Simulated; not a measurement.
# Bands by layer and vacuum level of bilayer VClO, part 2 of 4

Aim: the bands that angle-resolved photoemission would see on bilayer VClO, and the vacuum level.

DFT, PBEsol+U, plane-wave PAW, default files, scalar-relativistic.

So far. Step 2 (The crystal that the slab is cut from): This run is spin-polarised, with a net moment of 4.00 μB a cell.

### 3. Relaxing the atoms

System of this step: VClO. The cell holds 12 atoms: 4 Cl, 4 V and 4 O. Its edges and angles: a = 3.300 Å, b = 3.780 Å, c = 28.097 Å, α = 90.0°, β = 90.0°, γ = 90.0°. It derives from VClO. How the cell was made: sheets cut from a layered crystal; 2 sheets. Regions: L1, 1 atom (1 Cl); L2, 1 atom (1 V); L3, 1 atom (1 O); mid, 2 atoms (2 Cl); rest, 7 atoms (3 O, 3 V and 1 Cl). Vacuum lies along c.

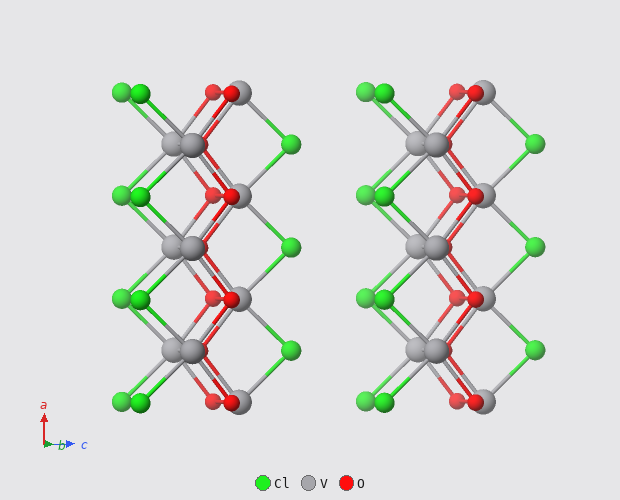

The cell of this step (chlorine green, vanadium grey, oxygen red). 3×1×1 cells are drawn. Some periodic images of atoms are drawn too.

Levels and vacuum steps follow bond lengths, so the atoms are relaxed first. A dispersion term is on, which sets the spacing of the sheets.

Contents of input.yaml:

```yaml
crystal:
  lattice:
    - [3.3, 0.0, 0.0]
    - [0.0, 3.78, 0.0]
    - [0.0, 0.0, 28.097378]
  atoms:
    - { symbol: Cl, position: [0.5, 0.5, 0.733071178] }
    - { symbol: V, position: [0.0, 0.5, 0.673079068], spin: 2.0 }
    - { symbol: O, position: [0.0, 0.0, 0.653654124] }
    - { symbol: O, position: [0.5, 0.5, 0.627866807] }
    - { symbol: V, position: [0.5, 0.0, 0.608441862], spin: 2.0 }
    - { symbol: Cl, position: [0.0, 0.0, 0.548449752] }
    - { symbol: Cl, position: [0.5, 0.5, 0.451550248] }
    - { symbol: V, position: [0.0, 0.5, 0.391558138], spin: 2.0 }
    - { symbol: O, position: [0.0, 0.0, 0.372133193] }
    - { symbol: O, position: [0.5, 0.5, 0.346345876] }
    - { symbol: V, position: [0.5, 0.0, 0.326920932], spin: 2.0 }
    - { symbol: Cl, position: [0.0, 0.0, 0.266928822] }
magnetization:
  spin_polarized: true
kpoints:
  mp_grid: { grid: [6, 6, 1] }
scf:
  occupations: { method: fermi_dirac, width: 0.02 }
  n_extra_bands: 11
hamiltonian:
  xc: pbesol
  pseudopotentials: { kind: paw }
  dispersion: d3bj
  hubbard:
    projectors: ortho-atomic
    sites: [{ species: V, l: d, u_eff: 3.25 }]
output:
  forces: true
  write_potential: true
  volumetric_format: []
relax:
  f_tol: 0.03
  max_steps: 45
  cell: { fix: [c, alpha, beta] }
```

The run is started by

```sh
$ dft run input.yaml --threads 4 --pin off --max-ram 14336MiB --backend cpu --events-out ev --progress --plain --runs-dir out
```

Numbers of over 12 decimals in the logs are rounded to 6 here.

The log of the run:

```text
[...]
Crystal: 12 atoms, lattice volume = 350.487 Å³
Basis set: ecut = 420 eV, 6923 PW (Γ), exchange–correlation on 48×54×384 points (8 copies of the dense FFT grid, shifted against one another)
Bands: 63, of which v1, the nominal top of the filled ones, is band 52 counted from 1 (51 counted from 0)
Symmetry: 8 space group operations
[...]
k-points: 16 of 36
[...]
Starting moments: Σ|m| = 8 μB on 4 of 12 sites
[...]
SCF iter   1: F=—  HF=-18035.787892 eV  |F-HF|=—  |Δ(HF+E_count)|=         —  Δρ=4.62e-2 (↑4.37e-2 ↓4.62e-2)  dr2=2.95e1  dr2_m=4.35e-1  M=8.000 μB ∫|m|=8.829 μB  β_m=1.00  ethr=3.10e-3  ⟨swp⟩=6.9  Hψ=8140  notcnv=0
[...]
SCF iter  24: F=-18033.211594 eV  HF=-18033.211595 eV  |F-HF|=4.74e-8  |Δ(HF+E_count)|=   6.63e-8  Δρ=3.77e-6 (↑3.77e-6 ↓1.73e-6)  dr2=8.88e-8  dr2_m=1.47e-8  M=8.000 μB ∫|m|=8.390 μB  ethr=6.79e-11  ⟨swp⟩=7.0  Hψ=13516  notcnv=0
SCF 1 converged in 24 iterations: F = -18033.211594 eV  dr2 = 8.88e-8
[...]
relax step   1: F+E_penalty+E_count = -18033.21159449 eV  Δ(F+E_penalty+E_count) = +0.000e0 eV  max|allowed force component| = 1.315e-1 eV/Å  Δτ_max = 0.0000 Å  P = -0.146 GPa  Ω = 350.487 Å³  fix = [c, alpha, beta]  reactions: c +0.259 GPa  (24 SCF iters, dr2 threshold 1.00e-7 eV, accepted)
Crystal: 12 atoms, lattice volume = 347.023 Å³
Basis set: ecut = 420 eV, 6875 PW (Γ), exchange–correlation on 48×54×384 points (8 copies of the dense FFT grid, shifted against one another)
[...]
SCF iter   9: F=-18033.233074 eV  HF=-18033.233074 eV  |F-HF|=4.59e-8  |Δ(HF+E_count)|=   7.10e-7  Δρ=4.68e-6 (↑4.68e-6 ↓4.13e-6)  dr2=2.50e-7  dr2_m=6.10e-9  M=8.000 μB ∫|m|=8.392 μB  ethr=1.04e-9  ⟨swp⟩=10.2  Hψ=14554  notcnv=0
SCF 2 converged in 9 iterations: F = -18033.233074 eV  dr2 = 2.50e-7
relax step   2: F+E_penalty+E_count = -18033.23307363 eV  Δ(F+E_penalty+E_count) = -2.148e-2 eV  max|allowed force component| = 1.186e-1 eV/Å  Δτ_max = 0.1728 Å  P = -0.096 GPa  Ω = 347.023 Å³  energy of the carried Pulay correction = +3.502e-3 eV  fix = [c, alpha, beta]  reactions: c -0.212 GPa  (9 SCF iters, dr2 threshold 1.08e-6 eV, accepted)
Crystal: 12 atoms, lattice volume = 347.818 Å³
Basis set: ecut = 420 eV, 6879 PW (Γ), exchange–correlation on 48×54×384 points (8 copies of the dense FFT grid, shifted against one another)
[...]
SCF iter   8: F=-18033.237534 eV  HF=-18033.237534 eV  |F-HF|=7.03e-8  |Δ(HF+E_count)|=   2.81e-9  Δρ=4.57e-6 (↑4.57e-6 ↓2.83e-6)  dr2=1.64e-7  dr2_m=1.17e-8  M=8.000 μB ∫|m|=8.394 μB  ethr=8.45e-10  ⟨swp⟩=7.9  Hψ=14690  notcnv=0
SCF 3 converged in 8 iterations: F = -18033.237534 eV  dr2 = 1.64e-7
[...]
relax step   3: F+E_penalty+E_count = -18033.23753398 eV  Δ(F+E_penalty+E_count) = -4.460e-3 eV  max|allowed force component| = 3.048e-2 eV/Å  Δτ_max = 0.0508 Å  P = -0.044 GPa  Ω = 347.818 Å³  energy of the carried Pulay correction = +2.695e-3 eV  fix = [c, alpha, beta]  reactions: c -0.007 GPa  (8 SCF iters, dr2 threshold 8.79e-7 eV, accepted)
[...]
relax step   4: F+E_penalty+E_count = -18033.23861028 eV  Δ(F+E_penalty+E_count) = -1.076e-3 eV  max|allowed force component| = 2.198e-2 eV/Å  Δτ_max = 0.0093 Å  P = -0.006 GPa  Ω = 347.653 Å³  energy of the carried Pulay correction = +2.862e-3 eV  fix = [c, alpha, beta]  reactions: c +0.028 GPa  (7 SCF iters, dr2 threshold 6.81e-8 eV, accepted)
[...]
relax step   5: F+E_penalty+E_count = -18033.23924061 eV  Δ(F+E_penalty+E_count) = -6.303e-4 eV  max|allowed force component| = 1.719e-2 eV/Å  Δτ_max = 0.0056 Å  P = -0.030 GPa  Ω = 347.392 Å³  energy of the carried Pulay correction = +3.127e-3 eV  fix = [c, alpha, beta]  reactions: c -0.009 GPa  (9 SCF iters, dr2 threshold 9.74e-9 eV, accepted)
[...]
relax step   6: F+E_penalty+E_count = -18033.23941754 eV  Δ(F+E_penalty+E_count) = -1.769e-4 eV  max|allowed force component| = 1.152e-3 eV/Å  Δτ_max = 0.0010 Å  P = +0.004 GPa  Ω = 347.267 Å³  energy of the carried Pulay correction = +3.254e-3 eV  fix = [c, alpha, beta]  reactions: c +0.006 GPa  (6 SCF iters, dr2 threshold 1.24e-8 eV, accepted)
[...]
SCF iter   1: F=—  HF=-18033.236472 eV  |F-HF|=—  |Δ(HF+E_count)|=         —  Δρ=2.20e-5 (↑2.17e-5 ↓2.20e-5)  dr2=9.93e-7  dr2_m=1.11e-8  M=8.000 μB ∫|m|=8.399 μB  β_m=0.30  ethr=1.46e-6  ⟨swp⟩=4.1  Hψ=14684  notcnv=0
eigensolver tolerance schedule: the retry pair's looser diagonalisation over-reported the residual by 1528.89 of it (diagonalisation noise at 2.58 of the residual, at the tolerance the schedule requests for it); recorded, not acted on — ethr = c·dr2/N_el stays at c = 1.0e-1
[...]
SCF iter   2: F=—  HF=-18033.236450 eV  |F-HF|=—  |Δ(HF+E_count)|=   2.23e-5  Δρ=1.44e-5 (↑1.43e-5 ↓1.44e-5)  dr2=3.75e-7  dr2_m=5.14e-9  M=8.000 μB ∫|m|=8.399 μB  β_m=0.45  ethr=9.55e-10  ⟨swp⟩=3.3  Hψ=4730  notcnv=0
[...]
SCF iter   6: F=-18033.236450 eV  HF=-18033.236450 eV  |F-HF|=4.00e-11  |Δ(HF+E_count)|=  1.56e-10  Δρ=9.76e-8 (↑9.76e-8 ↓4.75e-8)  dr2=4.33e-11  dr2_m=7.01e-12  M=8.000 μB ∫|m|=8.399 μB  ethr=1.00e-12  ⟨swp⟩=6.9  Hψ=9885  notcnv=0
SCF 7 converged in 6 iterations: F = -18033.236450 eV  dr2 = 4.33e-11
relax step   7: F+E_penalty+E_count = -18033.23645045 eV  Δ(F+E_penalty+E_count) = +2.967e-3 eV  max|allowed force component| = 1.282e-3 eV/Å  Δτ_max = 0.0000 Å  P = -0.012 GPa  Ω = 347.267 Å³  fix = [c, alpha, beta]  reactions: c -0.005 GPa  stress off target by 2.63e-2 GPa on what of the cell is left free  SCF on the basis re-selected at this cell (its energy is not comparable with the rows above)  (6 SCF iters)
basis re-selected at this cell: Δ(F+E_penalty+E_count) = +2.967e-3 eV, ΔP = -0.016 GPa vs the last step (what re-selecting the basis moved, of the pressure what is left beyond the Pulay correction that the steps carried, after the strain that the cell walked since its last selection, with what the two solves' SCF thresholds leave and, on support functions, any second-order correction that the steps lacked; it is no m [...]
[...]
Free energy (F): -18033.236450 eV
[...]
Internal energy: -18033.236450 eV  (E = F + TS)
E sigma→0 (E₀):  -18033.236450 eV
Fermi energy:    1.513134 eV
[...]
--- Forces (eV/Å), atoms counted from 1 ---
  atom   1  Cl     0.00000000     0.00000000     0.00061070
  atom   2  V      0.00000000     0.00000000    -0.00025855
  atom   3  O      0.00000000     0.00000000     0.00128245
  atom   4  O      0.00000000     0.00000000    -0.00083614
  atom   5  V      0.00000000     0.00000000    -0.00024331
  atom   6  Cl     0.00000000     0.00000000    -0.00062562
  atom   7  Cl     0.00000000     0.00000000     0.00062562
  atom   8  V      0.00000000     0.00000000     0.00024331
  atom   9  O      0.00000000     0.00000000     0.00083614
  atom  10  O      0.00000000     0.00000000    -0.00128245
  atom  11  V      0.00000000     0.00000000     0.00025855
  atom  12  Cl     0.00000000     0.00000000    -0.00061070
  max |Σ_I F_I| component: 1.08e-19 eV/Å
--- Stress (GPa, compression-positive) ---
       -0.003350       0.000000       0.000000
        0.000000      -0.026264       0.000000
        0.000000       0.000000      -0.004987
  P = ⅓ Tr σ = -0.0115 GPa (-0.115 kbar)
--- Band table (eV; the first three rows and the last of 32) ---
  k-point 0 ↑: bands = [... 48 lower, -0.8641, -0.8311, -0.8286, -0.7501, -0.4064, -0.4063, 0.1821, 0.1830, ... 7 higher]
  k-point 1 ↑: bands = [... 48 lower, -0.8666, -0.8313, -0.1963, -0.1862, -0.1810, -0.1583, 0.2257, 0.2398, ... 7 higher]
  k-point 2 ↑: bands = [... 48 lower, -0.8081, -0.7920, 0.0012, 0.0400, 0.2402, 0.2438, 0.4115, 0.4258, ... 7 higher]
  k-point 15 ↓: bands = [... 48 lower, 3.4353, 3.4353, 3.4459, 3.4459, 4.9561, 4.9561, 4.9695, 4.9695, ... 7 higher]
Occupation matrices written to <dir>
--- The result so far, ahead of a search for a lower minimum behind the relaxation; the run's own can be another ---
--- Relaxed structure (6 steps of the walk, 6 accepted, 1 SCFs on fresh bases) ---
  F+E_penalty+E_count = -18033.23645045 eV   max|allowed force component| = 1.282e-3 eV/Å   (the final SCF, on the basis selected at the relaxed cell)
  cell:  # Å, volume = 347.2673 Å³
    - [3.297604, 0, 0]
    - [0, 3.748000, 0]
    - [0, 0, 28.097378]
  atoms:
    - { symbol: Cl, position: [0.5, 0.5, 0.730335] }
    - { symbol: V, position: [0, 0.5, 0.669847] }
    - { symbol: O, position: [0, -1.8433339943106793e-18, 0.649187] }
    - { symbol: O, position: [0.5, 0.5, 0.624644] }
    - { symbol: V, position: [0.5, -1.834564207587973e-18, 0.603996] }
    - { symbol: Cl, position: [0, -1.9101620378774927e-18, 0.543820] }
    - { symbol: Cl, position: [0.5, 0.5, 0.456180] }
    - { symbol: V, position: [0, 0.5, 0.396004] }
    - { symbol: O, position: [0, 1.329616430792418e-18, 0.375356] }
    - { symbol: O, position: [0.5, 0.5, 0.350813] }
    - { symbol: V, position: [0.5, 1.3334660744621785e-18, 0.330153] }
    - { symbol: Cl, position: [0, 1.1290346724856497e-18, 0.269665] }
--- Search for a lower minimum behind the relaxation: the rows below count on from the relaxation's ---
SCF iter   1: F=—  HF=-18035.411983 eV  |F-HF|=—  |Δ(HF+E_count)|=         —  Δρ=4.70e-2 (↑4.70e-2 ↓4.46e-2)  dr2=2.95e1  dr2_m=6.23e-1  M=8.000 μB ∫|m|=8.747 μB  β_m=0.30  ethr=3.10e-3  ⟨swp⟩=7.1  Hψ=8229  notcnv=0
[...]
SCF iter  21: F=-18033.236450 eV  HF=-18033.236450 eV  |F-HF|=1.16e-9  |Δ(HF+E_count)|=  2.40e-10  Δρ=5.53e-7 (↑5.53e-7 ↓4.06e-7)  dr2=3.83e-10  dr2_m=6.08e-10  M=8.000 μB ∫|m|=8.399 μB  ethr=1.97e-11  ⟨swp⟩=1.0  Hψ=4897  notcnv=0
SCF 1 converged in 21 iterations: F = -18033.236450 eV  dr2 = 3.83e-10
Symmetry: 4 space group operations
k-points: 16 of 36 (time reversal used)
[...]
SCF iter   4: F=-18033.236450 eV  HF=-18033.236450 eV  |F-HF|=1.05e-8  |Δ(HF+E_count)|=   1.40e-7  Δρ=5.59e-7 (↑5.59e-7 ↓4.83e-7)  dr2=1.17e-8  dr2_m=8.36e-11  M=8.000 μB ∫|m|=8.399 μB  ethr=9.62e-11  ⟨swp⟩=1.0  Hψ=4160  notcnv=0
a single-point calculation of the run's input, under the relaxation's own `scf.mixing.negative_modes` where the relaxation goes by `scf.lower_state_search: light` itself or types `scf.max_iter`, was made at the relaxed geometry, from the atoms, in 29 SCF iterations in all. It converged +0.0 meV from the relaxation's final energy, with moments (-0.01, 1.53, -0.02, -0.02, 1.53, -0.01, -0.01, 1.53, -0.02, -0.02, 1.53, -0.01 Bohr magnetons, atom by atom), which does not count as lower, and the relaxation's result stands. No further magnetic order was relaxed to its end, and one can end lower (see `relax.adjacent_minimum`).
SCF converged after 6 iterations
Magnetization: 8.0000 μB (56.0000 up, 48.0000 down)
Absolute magnetization: 8.3984 μB (∫|ρ↑−ρ↓|, with the PAW one-centre terms)
[...]
Per-site moments (μB) at R_I (Å): [(-0.011908, 0.976762), (1.529560, 0.809264), (-0.018257, 0.809264), (-0.018581, 0.809223), (1.528867, 0.809223), (-0.012095, 0.974168), (-0.012095, 0.974168), (1.528867, 0.809223), (-0.018581, 0.809223), (-0.018257, 0.809264), (1.529560, 0.809264), (-0.011908, 0.976762)]
Free energy (F): -18033.236450 eV
[...]
Internal energy: -18033.236450 eV  (E = F + TS)
E sigma→0 (E₀):  -18033.236450 eV
Fermi energy:    1.513134 eV
[...]
--- Forces (eV/Å), atoms counted from 1 ---
  atom   1  Cl     0.00000000     0.00000000     0.00061070
  atom   2  V      0.00000000     0.00000000    -0.00025855
  atom   3  O      0.00000000     0.00000000     0.00128245
  atom   4  O      0.00000000     0.00000000    -0.00083614
  atom   5  V      0.00000000     0.00000000    -0.00024331
  atom   6  Cl     0.00000000     0.00000000    -0.00062562
  atom   7  Cl     0.00000000     0.00000000     0.00062562
  atom   8  V      0.00000000     0.00000000     0.00024331
  atom   9  O      0.00000000     0.00000000     0.00083614
  atom  10  O      0.00000000     0.00000000    -0.00128245
  atom  11  V      0.00000000     0.00000000     0.00025855
  atom  12  Cl     0.00000000     0.00000000    -0.00061070
  max |Σ_I F_I| component: 1.08e-19 eV/Å
--- Stress (GPa, compression-positive) ---
       -0.003350       0.000000       0.000000
        0.000000      -0.026264       0.000000
        0.000000       0.000000      -0.004987
  P = ⅓ Tr σ = -0.0115 GPa (-0.115 kbar)
--- Band table (eV; the first three rows and the last of 32) ---
  k-point 0 ↑: bands = [... 48 lower, -0.8641, -0.8311, -0.8286, -0.7501, -0.4064, -0.4063, 0.1821, 0.1830, ... 7 higher]
  k-point 1 ↑: bands = [... 48 lower, -0.8666, -0.8313, -0.1963, -0.1862, -0.1810, -0.1583, 0.2257, 0.2398, ... 7 higher]
  k-point 2 ↑: bands = [... 48 lower, -0.8081, -0.7920, 0.0012, 0.0400, 0.2402, 0.2438, 0.4115, 0.4258, ... 7 higher]
  k-point 15 ↓: bands = [... 48 lower, 3.4353, 3.4353, 3.4459, 3.4459, 4.9561, 4.9561, 4.9695, 4.9695, ... 7 higher]
--- Relaxed structure (6 steps of the walk, 6 accepted, 1 SCFs on fresh bases) ---
[...]
cell:  # Å, volume = 347.2673 Å³
    - [3.297604, 0, 0]
    - [0, 3.748000, 0]
    - [0, 0, 28.097378]
  atoms:
    - { symbol: Cl, position: [0.5, 0.5, 0.730335] }
    - { symbol: V, position: [0, 0.5, 0.669847] }
    - { symbol: O, position: [0, -1.8433339943106793e-18, 0.649187] }
    - { symbol: O, position: [0.5, 0.5, 0.624644] }
    - { symbol: V, position: [0.5, -1.834564207587973e-18, 0.603996] }
    - { symbol: Cl, position: [0, -1.9101620378774927e-18, 0.543820] }
    - { symbol: Cl, position: [0.5, 0.5, 0.456180] }
    - { symbol: V, position: [0, 0.5, 0.396004] }
    - { symbol: O, position: [0, 1.329616430792418e-18, 0.375356] }
    - { symbol: O, position: [0.5, 0.5, 0.350813] }
    - { symbol: V, position: [0.5, 1.3334660744621785e-18, 0.330153] }
    - { symbol: Cl, position: [0, 1.1290346724856497e-18, 0.269665] }
```

It took 4.3 min on 4 threads of Arm Neoverse V1, shared host; peak memory 2.5 GiB.

The steps of the relaxation:

| step | energy less that of the first step (eV) | largest force component (eV/Å) | pressure (GPa) | volume (Å³) |
| --- | --- | --- | --- | --- |
| 1 | 0.0000 | 0.1315 | -0.15 | 350.49 |
| 2 | -0.0215 | 0.1186 | -0.10 | 347.02 |
| 3 | -0.0259 | 0.0305 | -0.04 | 347.82 |
| 4 | -0.0270 | 0.0220 | -0.01 | 347.65 |
| 5 | -0.0276 | 0.0172 | -0.03 | 347.39 |
| 6 | -0.0278 | 0.0012 | 0.00 | 347.27 |
| 7* | -0.0249 | 0.0013 | -0.01 | 347.27 |
| 7* | -0.0249 | 0.0013 | -0.01 | 347.27 |

Relaxation steps marked * repeat the geometry before them on a plane-wave basis chosen anew for their cell, so energy and pressure can jump there.

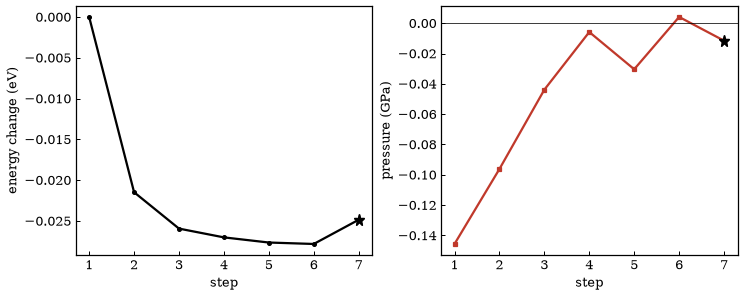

Energy and pressure along the relaxation. Stars mark steps on a basis chosen anew.

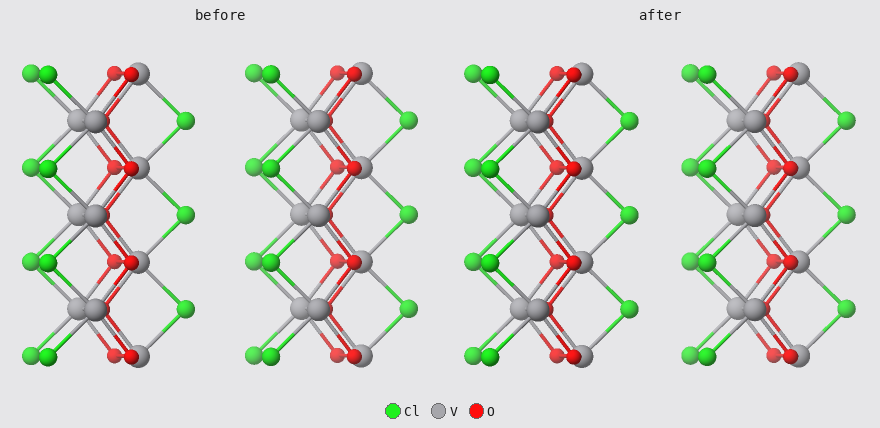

The structure before and after the relaxation, drawn at the same scale.

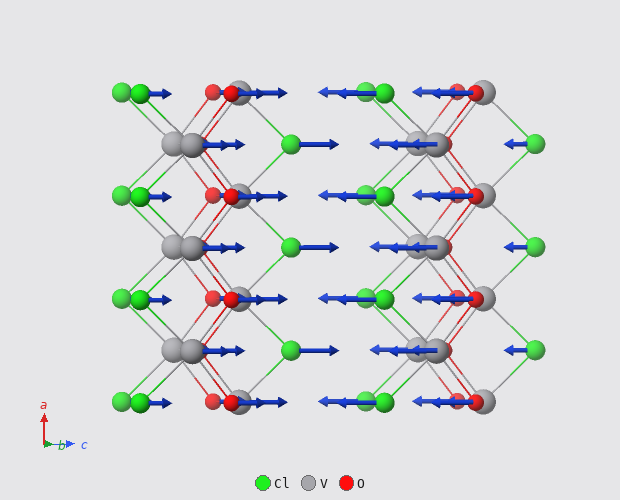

Displacements in the relaxation, exaggerated, measured against the changing cell; the longest in the cell stands for 0.13 Å. 3×1×1 cells are drawn. Some periodic images of atoms are drawn too.

| cell as run | before | after | change |
| --- | --- | --- | --- |
| a (Å) | 3.300 | 3.298 | -0.1 % |
| b (Å) | 3.780 | 3.748 | -0.8 % |

The atoms that moved most (Å, along periodic axes as changes of fractional coordinates times the final cell, across vacuum about the mean position):

| atom | dx | dy | dz | length |
| --- | --- | --- | --- | --- |
| Cl7 | 0.000 | 0.000 | 0.130 | 0.130 |
| Cl6 | 0.000 | 0.000 | -0.130 | 0.130 |
| O3 | 0.000 | 0.000 | -0.126 | 0.126 |
| O10 | 0.000 | 0.000 | 0.126 | 0.126 |
| V5 | 0.000 | 0.000 | -0.125 | 0.125 |
| V8 | 0.000 | 0.000 | 0.125 | 0.125 |
| V2 | 0.000 | 0.000 | -0.091 | 0.091 |
| V11 | 0.000 | 0.000 | 0.091 | 0.091 |

A gap read on the k-mesh alone can miss the band edges.

This step gave:

| Quantity | Value |
| --- | --- |
| free energy | -18033.2365 eV |
| Fermi energy | 1.513 eV |
| magnetization | 8.000 μB |
| absolute magnetization | 8.398 μB |
| pressure | -0.01153 GPa |
| gap on the k-mesh | 1.425 eV |
| ionisation potential, upper face | 6.524 eV |
| upper vacuum level less the lowest empty level (Kohn–Sham affinity) | 5.099 eV |
| ionisation potential, lower face | 6.524 eV |

The relaxation ends with a largest force component of 0.0013 eV/Å.

(Continued in part 3 of 4.)

[Logs are printed without paths, hosts, clocks, repeated set-up lines and the standing remarks that a program may print on its own settings, such as how far it seeks lower states.]

[Hosts, paths, dates, database ids (printed as entryN), source tags and the programs' standing remarks are cut or masked in the printed files.]

[Maps of the electrostatic potential energy from the program leave out the sawtooth potential of an applied field or a dipole correction, so their vacuum need not be flat; work functions include it.]
